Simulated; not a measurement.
# YbB6: the cost of one run

Method: DFT PBEsol, scalar-relativistic, plane waves, PAW.

The COD entry's cell or inner coordinates are ideal or old and differ from later refinements, so a difference from it is no clean test against experiment.

### 1 Starting point

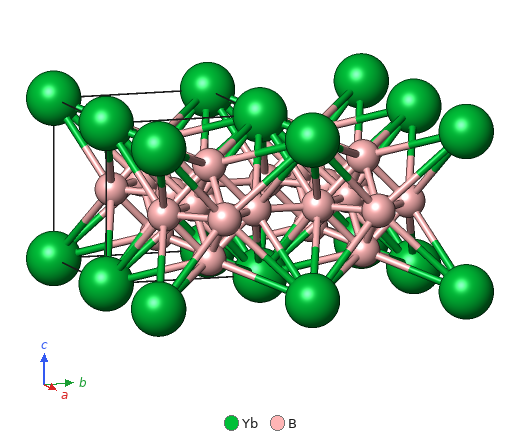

The starting structure, seen slightly off an axis (ytterbium green, boron pink). 2×2×1 cells are drawn. Atoms on the faces are drawn again on the opposite ones.

As a file:

```xyz
7
Lattice="4.1444 0.0000 0.0000 0.0000 4.1444 0.0000 0.0000 0.0000 4.1444" Properties=species:S:1:pos:R:3 pbc="T T T"
Yb    0.0000    0.0000    0.0000
B     0.8579    2.0722    2.0722
B     2.0722    0.8579    2.0722
B     3.2865    2.0722    2.0722
B     2.0722    3.2865    2.0722
B     2.0722    2.0722    0.8579
B     2.0722    2.0722    3.2865
```

### 2 Full relaxation

The input, input.yaml:

```yaml
crystal:
  lattice:
    - [4.1444, 0.0, 0.0]
    - [0.0, 4.1444, 0.0]
    - [0.0, 0.0, 4.1444]
  atoms:
    - { symbol: Yb, position: [0.0, 0.0, 0.0] }
    - { symbol: B, position: [0.207, 0.5, 0.5] }
    - { symbol: B, position: [0.5, 0.207, 0.5] }
    - { symbol: B, position: [0.793, 0.5, 0.5] }
    - { symbol: B, position: [0.5, 0.793, 0.5] }
    - { symbol: B, position: [0.5, 0.5, 0.207] }
    - { symbol: B, position: [0.5, 0.5, 0.793] }
basis:
  ecutwfc: 420
  ecutrho_ratio: 4
kpoints:
  mp_grid: { grid: [8, 8, 8] }
hamiltonian:
  xc: pbesol
scf:
  occupations: { method: gaussian, width: 0.05 }
output:
  forces: true
  stress: true
  eigenvalues: true
relax:
  f_tol: 0.01
  max_steps: 60
  cell: { stress_tol: 0.04 }
```

Started as:

```bash
$ dft run input.yaml --threads 2 --pin off --max-ram 5120MiB --backend cpu --events-out ev --progress --plain --runs-dir out
```

What time and memory should one allow on 2 threads of Arm Neoverse N1, shared host?

About 22 s, with a peak of 0.39 GiB.
